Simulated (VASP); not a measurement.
# Bands of CdTe along high-symmetry lines, by element

CdTe (space group F4̄3m, No. 216), a = 6.410 Å. An LDA calculation by VASP (5 × 5 × 5 k-points). The size of the dots shows how much of each state lies on each element, as shares of the weight projected on atoms.

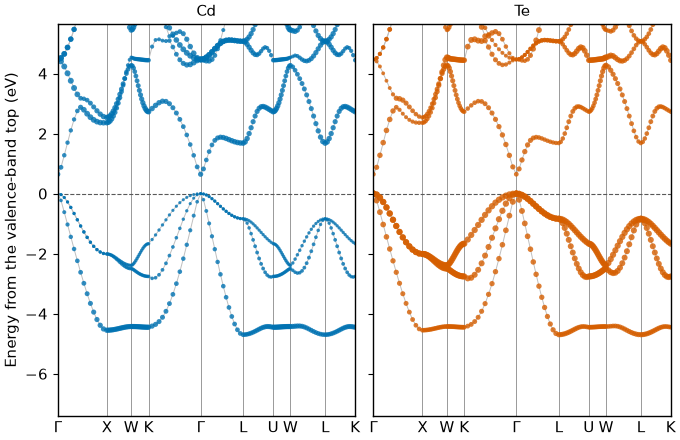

At the valence-band top, at Γ, 82 % of the weight lies on Te and 18 % on Cd. At the conduction-band bottom, at Γ, 55 % of the weight lies on Cd and 45 % on Te. Both band edges lie at Γ on this path. The gap is 0.65 eV and direct on this path, to within 0.01 eV. No spin–orbit coupling is included, which for Te changes the bands noticeably.

Cost of the run (VASP, SCF and bands, LDA, CdTe, 2 atoms, k-mesh 5×5×5, cutoff 400 eV): 30 s of wall time on 2 MPI ranks of AMD EPYC 7R43 (Zen 3), shared host.
